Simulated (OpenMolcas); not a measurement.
**Multiconfigurational calculation for Ni³⁺**

System: Ni³⁺, among 2 point charges of −3 e at 1.96 Å, linear (D∞h), whose field is part of the energies.
Method: state-averaged CASSCF, active space 7 electrons in the shell 3d, basis ANO-RCC-VDZP, DKH2 scalar Hamiltonian, spin-orbit coupling by RASSI with atomic mean-field integrals (OpenMolcas).

**The input**
```
&GATEWAY
Coord
1

Ni 0.0 0.0 0.0
Basis=ANO-RCC-VDZP
Group=XYZ
NoMove
AngMom=0.0 0.0 0.0
AMFI
XField
1 Angstrom 0
0.000000 0.000000 1.960000 -3.000000
&SEWARD
&RASSCF
FileOrb=start.orb
Symmetry=1
Spin=4
nActEl=7 0 0
Inactive=3 6
Ras2=5 0
CIRoot=10 10 1
SDav=10
CIMx=300
Iter=120 100
PrWF=0.3
OrbListing=Nothing
MaxOrb=0
>>> COPY $Project.JobIph JOB001
&RASSCF
FileOrb=start.orb
Symmetry=1
Spin=2
nActEl=7 0 0
Inactive=3 6
Ras2=5 0
CIRoot=40 40 1
SDav=40
CIMx=300
Iter=120 100
PrWF=0.3
OrbListing=Nothing
MaxOrb=0
>>> COPY $Project.JobIph JOB002
&RASSI
NrOfJobIphs=2 10 40
1 2 3 4 5 6 7 8 9 10
1 2 3 4 5 6 7 8 9 10 11 12 13 14 15 16 17 18 19 20 21 22 23 24 25 26 27
28 29 30 31 32 33 34 35 36 37 38 39 40
IphNames
JOB001
JOB002
EJob
SpinOrbit
DIPRint=1.0
SOCoupling=1000.0
Subsets=2
Property=9
'ANGMOM' 1 'ANGMOM' 2 'ANGMOM' 3 'MLTPL  1' 1 'MLTPL  1' 2 'MLTPL  1' 3
'AMFI' 1 'AMFI' 2 'AMFI' 3
SOProperty=3
'ANGMOM' 1 'ANGMOM' 2 'ANGMOM' 3
```

The file start.orb holds starting orbitals from an earlier step. A driver script formed the levels outside the program, from RASSI's spin-orbit matrix and the active-space energies, averaged over the components of each term or state.

Hardware: 1 thread of Intel Xeon @ 2.90GHz (Ice Lake), 64 GiB of memory available, shared host.

Command:
```bash
OMP_NUM_THREADS=1 MOLCAS_MEM=1689 MOLCAS_PROJECT=a pymolcas a.inp > a.log  # once for each step of the input, in one work folder
```

**The program's output (extracts)**
```
--- SEWARD ---
Basis set label: NI.ANO-RCC...5S4P2D1F.

      Electronic valence basis set:
      ------------------
      Associated Effective Charge  28.000000 au
      Associated Actual Charge     28.000000 au
      Nuclear Model: Point charge

      Shell  nPrim  nBasis  Cartesian Spherical Contaminant
         s      21       5        X
         p      15       4        X
         d      10       2                 X
         f       6       1                 X
                  Relativistic Douglas-Kroll-Hess integrals:
                    - DKH order of Hamiltonian: 2
                    - DKH order of Properties : 0
                  Atomic mean-field integrals
--- RASSCF ---
Wave function specifications:
      -----------------------------

      Number of closed shell electrons          18
      Number of electrons in active shells       7
      Max number of holes in RAS1 space          0
      Max nr of electrons in RAS3 space          0
      Number of inactive orbitals                9
      Number of active orbitals                  5
      Number of secondary orbitals              20
      Spin quantum number                      1.5
      State symmetry                             1
Orbital specifications:
      -----------------------

      Symmetry species                           1   2
                                                ag  au
      Frozen orbitals                            0   0
      Inactive orbitals                          3   6
      Active orbitals                            5   0
      RAS1 orbitals                              0   0
      RAS2 orbitals                              5   0
      RAS3 orbitals                              0   0
      Secondary orbitals                         7  13
      Deleted orbitals                           0   0
      Number of basis functions                 15  19
      Number of CSFs                            10
      Number of root(s) required                10
      Iter CI   SX   CI       RASSCF       Energy    max ROT     max BLB   max BLB  Level Ln srch  Step   QN
          iter iter root      energy       change     param      element    value   shift minimum  type update
 Nr of preliminary CI iterations:   1
      Total energies have been shifted. Add                -1000.00 au
        1   1    7    0  -521.38760230    0.00E+00  -1.74E-01*   6  13 1  7.39E-01*  0.00   0.00    SX    NO
        2   1    7    0  -521.71276895   -3.25E-01* -8.66E-02    5  11 2  4.31E-01*  0.00   0.00    SX    NO
        3   1    7    0  -521.75307919   -4.03E-02* -6.74E-02    6  12 2 -2.45E-01*  0.00   0.00    SX    NO
        4   1    7    0  -521.77533937   -2.23E-02*  5.18E-02    5  11 2  1.94E-01*  0.00   0.00    SX    NO
        5   1    7    0  -521.78391319   -8.57E-03*  2.09E-02    6  12 2 -1.51E-01*  0.00   0.55    LS   YES
        6   1    6    0  -521.80143673   -1.75E-02* -3.53E-03    5  12 1  1.27E-02*  0.00   1.11    QN   YES
        7   1    5    0  -521.80161613   -1.79E-04* -2.78E-04    5  11 2  1.15E-03*  0.00   0.97    QN   YES
        8   1    5    0  -521.80161666   -5.26E-07*  3.63E-05    5  11 2  1.22E-04*  0.00   1.04    QN   YES
        9   1    4    0  -521.80161667   -7.52E-09  -4.94E-06    6  13 1  9.08E-06   0.00   1.00    QN   YES
      Convergence after  9 iterations
       10   1    4    0  -521.80161667   -8.69E-11  -4.94E-06    4  10 2 -6.20E-07   0.00   1.00    QN   YES
      Natural orbitals and occupation numbers for root  1
      sym 1:   1.500000   1.000000   1.500000   1.500000   1.500000
      Natural orbitals and occupation numbers for root  2
      sym 1:   1.500000   1.000000   1.500000   1.500000   1.500000
      Natural orbitals and occupation numbers for root  3
      sym 1:   1.758035   1.241965   1.000000   1.241965   1.758035
::    RASSCF root number  1 Total energy:  -1521.84872920
::    RASSCF root number  2 Total energy:  -1521.84872920
::    RASSCF root number  3 Total energy:  -1521.84588514
::    RASSCF root number  4 Total energy:  -1521.83048486
::    RASSCF root number  5 Total energy:  -1521.83048486
::    RASSCF root number  6 Total energy:  -1521.82833796
::    RASSCF root number  7 Total energy:  -1521.82833796
::    RASSCF root number  8 Total energy:  -1521.75670804
::    RASSCF root number  9 Total energy:  -1521.69923472
::    RASSCF root number 10 Total energy:  -1521.69923472
--- RASSCF ---
Wave function specifications:
      -----------------------------

      Number of closed shell electrons          18
      Number of electrons in active shells       7
      Max number of holes in RAS1 space          0
      Max nr of electrons in RAS3 space          0
      Number of inactive orbitals                9
      Number of active orbitals                  5
      Number of secondary orbitals              20
      Spin quantum number                      0.5
      State symmetry                             1
Orbital specifications:
      -----------------------

      Symmetry species                           1   2
                                                ag  au
      Frozen orbitals                            0   0
      Inactive orbitals                          3   6
      Active orbitals                            5   0
      RAS1 orbitals                              0   0
      RAS2 orbitals                              5   0
      RAS3 orbitals                              0   0
      Secondary orbitals                         7  13
      Deleted orbitals                           0   0
      Number of basis functions                 15  19
      Number of CSFs                            40
      Number of root(s) required                40
      Iter CI   SX   CI       RASSCF       Energy    max ROT     max BLB   max BLB  Level Ln srch  Step   QN
          iter iter root      energy       change     param      element    value   shift minimum  type update
 Nr of preliminary CI iterations:   1
      Total energies have been shifted. Add                -1000.00 au
        1   1    6    0  -521.66280205    0.00E+00  -6.04E-03    7  14 1 -1.69E-02*  0.00   0.00    SX    NO
        2   1    6    0  -521.66303576   -2.34E-04*  4.14E-03    6  12 2 -1.75E-02*  0.00   0.00    SX    NO
        3   1    6    0  -521.66309308   -5.73E-05*  3.53E-03    6  12 2  1.20E-02*  0.00   0.00    SX    NO
        4   1    6    0  -521.66312913   -3.61E-05*  2.93E-03    6  12 2 -1.04E-02*  0.00   0.00    SX    NO
        5   1    6    0  -521.66315451   -2.54E-05*  1.32E-03    6  12 2  8.54E-03*  0.00   0.55    LS   YES
        6   1    4    0  -521.66321053   -5.60E-05* -1.16E-05    6  13 1 -4.32E-05   0.00   1.01    QN   YES
        7   1    3    0  -521.66321053   -2.92E-09   2.83E-06    6  12 2 -5.25E-06   0.00   1.06    QN   YES
      Convergence after  7 iterations
        8   1    3    0  -521.66321053   -4.25E-11   2.83E-06    6  12 2 -1.06E-06   0.00   1.06    QN   YES
      Natural orbitals and occupation numbers for root  1
      sym 1:   1.710459   1.253718   0.663788   1.696111   1.675923
      Natural orbitals and occupation numbers for root  2
      sym 1:   1.710459   1.253718   0.663788   1.696111   1.675923
      Natural orbitals and occupation numbers for root  3
      sym 1:   1.770929   1.770929   0.453960   1.813756   1.190427
::    RASSCF root number  1 Total energy:  -1521.75288748
::    RASSCF root number  2 Total energy:  -1521.75288748
::    RASSCF root number  3 Total energy:  -1521.75128957
::    RASSCF root number  4 Total energy:  -1521.75128957
::    RASSCF root number  5 Total energy:  -1521.74901618
::    RASSCF root number  6 Total energy:  -1521.74837709
::    RASSCF root number  7 Total energy:  -1521.74206103
::    RASSCF root number  8 Total energy:  -1521.74206103
::    RASSCF root number  9 Total energy:  -1521.74119561
::    RASSCF root number 10 Total energy:  -1521.74119561
::    RASSCF root number 11 Total energy:  -1521.73517635
::    RASSCF root number 12 Total energy:  -1521.73517635
::    RASSCF root number 13 Total energy:  -1521.72800301
::    RASSCF root number 14 Total energy:  -1521.72800301
::    RASSCF root number 15 Total energy:  -1521.72448220
::    RASSCF root number 16 Total energy:  -1521.72448220
::    RASSCF root number 17 Total energy:  -1521.70672641
::    RASSCF root number 18 Total energy:  -1521.70672641
::    RASSCF root number 19 Total energy:  -1521.70639109
::    RASSCF root number 20 Total energy:  -1521.70639109
::    RASSCF root number 21 Total energy:  -1521.69249020
::    RASSCF root number 22 Total energy:  -1521.67864200
::    RASSCF root number 23 Total energy:  -1521.67864200
::    RASSCF root number 24 Total energy:  -1521.67800126
::    RASSCF root number 25 Total energy:  -1521.67800126
::    RASSCF root number 26 Total energy:  -1521.67564033
::    RASSCF root number 27 Total energy:  -1521.65009452
::    RASSCF root number 28 Total energy:  -1521.65009452
::    RASSCF root number 29 Total energy:  -1521.60454208
::    RASSCF root number 30 Total energy:  -1521.59983414
--- RASSI ---
SPIN-FREE ENERGIES:
  (Shifted by EMIN (a.u.) =      -1521.8487292029)

 SF State       Relative EMIN(au)   Rel lowest level(eV)    D:o, cm**(-1)      L_eff

     1             0.0000000000        0.0000000000              0.0000         3.0
     2             0.0000000000        0.0000000000              0.0000         3.0
     3             0.0028440644        0.0773909358            624.2000         2.5
     4             0.0182443431        0.4964538675           4004.1705         2.9
     5             0.0182443431        0.4964538675           4004.1705         2.9
     6             0.0203912462        0.5548740758           4475.3612         3.0
     7             0.0203912462        0.5548740758           4475.3612         3.0
     8             0.0920211659        2.5040234894          20196.3115         1.8
    11             0.0958417269        2.6079862493          21034.8277         4.1
    12             0.0958417269        2.6079862493          21034.8277         4.1
    13             0.0974396319        2.6514674585          21385.5273         3.9
    14             0.0974396319        2.6514674585          21385.5273         3.9
    15             0.0997130220        2.7133295544          21884.4787         4.8
    16             0.1003521091        2.7307200006          22024.7421         3.9
    17             0.1066681703        2.9025887818          23410.9574         4.4
    18             0.1066681703        2.9025887818          23410.9574         4.4
    19             0.1075335896        2.9261380408          23600.8949         4.1
    20             0.1075335896        2.9261380408          23600.8949         4.1
    21             0.1135528530        3.0899305430          24921.9706         4.3
    22             0.1135528530        3.0899305430          24921.9706         4.3
    23             0.1207261963        3.2851271571          26496.3374         1.8
    24             0.1207261963        3.2851271571          26496.3374         1.8
    25             0.1242469992        3.3809330859          27269.0644         4.1
    26             0.1242469992        3.3809330859          27269.0644         4.1
    27             0.1420027936        3.8640928649          31166.0108         4.8
    28             0.1420027936        3.8640928649          31166.0108         4.8
    29             0.1423381143        3.8732174071          31239.6052         3.1
    30             0.1423381143        3.8732174071          31239.6052         3.1
     9             0.1494944787        4.0679520028          32810.2456         1.2
    10             0.1494944787        4.0679520028          32810.2456         1.2
    31             0.1562390018        4.2514798240          34290.4973         1.3
    32             0.1700871996        4.6283084840          37329.8254         2.3
    33             0.1700871996        4.6283084840          37329.8254         2.3
    34             0.1707279476        4.6457441259          37470.4534         4.9
    35             0.1707279476        4.6457441259          37470.4534         4.9
    36             0.1730888687        4.7099880606          37988.6156         2.0
    37             0.1986346850        5.4051251341          43595.2743         5.0
    38             0.1986346850        5.4051251341          43595.2743         5.0
    39             0.2441871269        6.6446702261          53592.8797         3.1
    40             0.2488950589        6.7727795831          54626.1513         3.0
Eigenvalues of complex Hamiltonian:
   -----------------------------------
  (Shifted by EMIN (a.u.) =      -1521.8487292029)

 SO State       Relative EMIN(au)   Rel lowest level(eV)    D:o, cm**(-1)     J-value

     1            -0.0054721199        0.0000000000              0.0000         1.7
     2            -0.0054721199        0.0000000000              0.0000         1.7
     3            -0.0022555506        0.0875273079            705.9553         2.3
     4            -0.0022555506        0.0875273079            705.9553         2.3
     5             0.0010448015        0.1773344652           1430.2989         2.4
     6             0.0010448015        0.1773344652           1430.2989         2.4
     7             0.0013517295        0.1856864005           1497.6618         3.6
     8             0.0013517295        0.1856864005           1497.6618         3.6
     9             0.0018923339        0.2003969953           1616.3108         3.1
    10             0.0018923339        0.2003969953           1616.3108         3.1
    11             0.0044803014        0.2708191791           2184.3040         2.0
    12             0.0044803014        0.2708191791           2184.3040         2.0
    13             0.0144158248        0.5411785444           4364.8993         3.5
    14             0.0144158248        0.5411785444           4364.8993         3.5
    15             0.0158854695        0.5811696122           4687.4490         3.5
    16             0.0158854695        0.5811696122           4687.4490         3.5
    17             0.0170927249        0.6140207056           4952.4110         2.4
    18             0.0170927249        0.6140207056           4952.4110         2.4
    19             0.0175766833        0.6271898851           5058.6276         3.5
    20             0.0175766833        0.6271898851           5058.6276         3.5
    21             0.0202173692        0.6990466099           5638.1911         2.7
    22             0.0202173692        0.6990466099           5638.1911         2.7
    23             0.0214369306        0.7322325654           5905.8539         2.0
    24             0.0214369306        0.7322325654           5905.8539         2.0
    25             0.0237854395        0.7961387490           6421.2921         1.9
    26             0.0237854395        0.7961387490           6421.2921         1.9
    27             0.0250815718        0.8314083042           6705.7602         1.9
    28             0.0250815718        0.8314083042           6705.7602         1.9
    29             0.0912490806        2.6319179443          21227.8498         2.2
    30             0.0912490806        2.6319179443          21227.8498         2.2
    31             0.0913830315        2.6355629336          21257.2486         2.6
    32             0.0913830315        2.6355629336          21257.2486         2.6
    33             0.0917139332        2.6445672289          21329.8732         4.1
    34             0.0917139332        2.6445672289          21329.8732         4.1
    35             0.0945402398        2.7214749494          21950.1758         3.6
    36             0.0945402398        2.7214749494          21950.1758         3.6
    37             0.0948941263        2.7311046900          22027.8449         4.6
    38             0.0948941263        2.7311046900          22027.8449         4.6
    39             0.0980287572        2.8164023434          22715.8168         4.1
    40             0.0980287572        2.8164023434          22715.8168         4.1
    41             0.1012121239        2.9030261623          23414.4851         3.2
Weights of the five most important spin-orbit-free states for each spin-orbit state.

 SO State  Total energy (au)           Spin-free states, spin, and weights
 -------------------------------------------------------------------------------------------------------
    1        -0.005472       1 1.5  0.4991    2 1.5  0.4991   26 0.5  0.0009   25 0.5  0.0009   35 0.5  0.0000
    2        -0.005472       1 1.5  0.4991    2 1.5  0.4991   26 0.5  0.0009   25 0.5  0.0009   35 0.5  0.0000
    3        -0.002256       1 1.5  0.4898    2 1.5  0.4898    6 1.5  0.0095    7 1.5  0.0095   19 0.5  0.0004
    4        -0.002256       1 1.5  0.4898    2 1.5  0.4898    6 1.5  0.0095    7 1.5  0.0095   19 0.5  0.0004
    5         0.001045       2 1.5  0.4839    1 1.5  0.4839    7 1.5  0.0143    6 1.5  0.0143    4 1.5  0.0009
    6         0.001045       2 1.5  0.4839    1 1.5  0.4839    6 1.5  0.0143    7 1.5  0.0143    4 1.5  0.0009
    7         0.001352       3 1.5  0.9280    4 1.5  0.0342    5 1.5  0.0342   16 0.5  0.0013    7 1.5  0.0006
    8         0.001352       3 1.5  0.9280    4 1.5  0.0342    5 1.5  0.0342   16 0.5  0.0013    6 1.5  0.0006
    9         0.001892       3 1.5  0.9506    5 1.5  0.0204    4 1.5  0.0204    2 1.5  0.0015    1 1.5  0.0015
   10         0.001892       3 1.5  0.9506    5 1.5  0.0204    4 1.5  0.0204    1 1.5  0.0015    2 1.5  0.0015
   11         0.004480       2 1.5  0.4839    1 1.5  0.4839    6 1.5  0.0115    7 1.5  0.0115    3 1.5  0.0050
   12         0.004480       2 1.5  0.4839    1 1.5  0.4839    7 1.5  0.0115    6 1.5  0.0115    3 1.5  0.0050
```

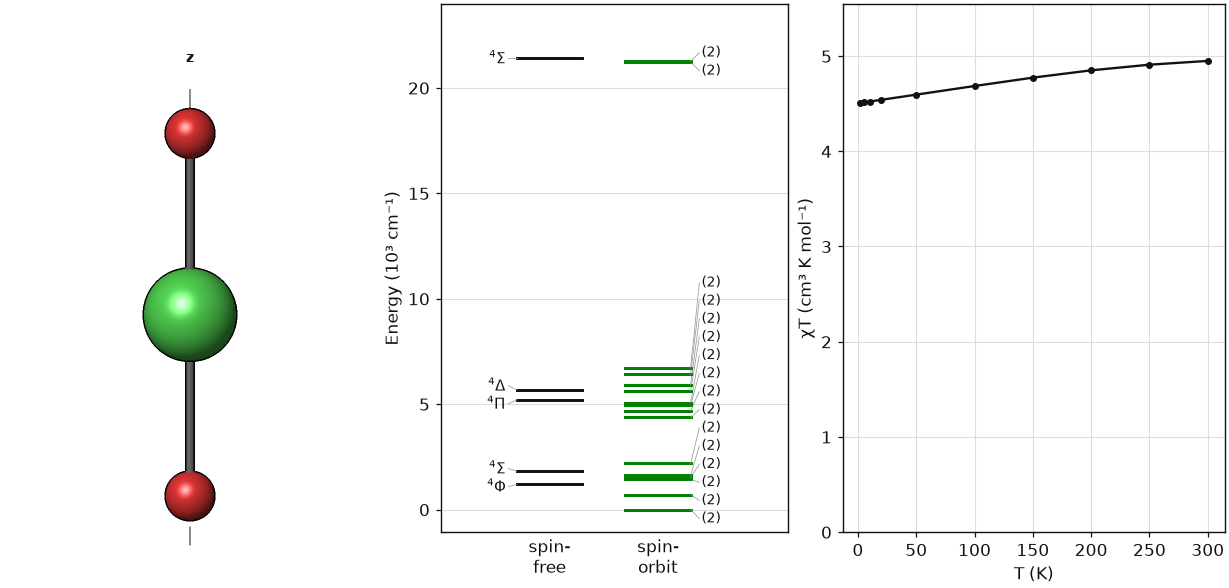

Ni³⁺ (3d⁷) among 2 point charges of −3 e at 1.96 Å, arranged as: linear (D∞h), with its levels and susceptibility. Labels give the representation in O, Td, D4 or D3 as the site allows (double group for half-integer spin) where it could be assigned and, in brackets, the degeneracy; spin-free states, where drawn, share the zero of the spin-orbit levels. Powder susceptibility by Van Vleck's formula. The ground level is a Kramers doublet, 100 % from states of spin multiplicity 4. Its principal g values are 0.00, 0.00 and 12.00, easy-axis. The next level lies at 706 cm⁻¹. The lowest spin-free state is ⁴Φ, from the free-ion F term; of the same spin there follow at 624 cm⁻¹ (⁴Σ), 4,000 cm⁻¹ (⁴Π) and 4,480 cm⁻¹ (⁴Δ) above it. χT is 4.51 cm³ K mol⁻¹ at 2 K and 4.95 at 300 K, an effective moment of 6.29 μB.

**Summary**

- outcome: converged
- energy of the lowest spin-free term: −1521.84873 hartree
- energy of the lowest spin-orbit level: −1521.85420 hartree
- largest spread among components of a term: 0.0 cm⁻¹
- wall time: 11 s

**Notes**

Without dynamic correlation the splittings between terms come out too large, often by 20 to 50 %. Caveats: point charges lack covalency, field too small at true ligand charges; small active space favours high spin, ground spin may be wrong.
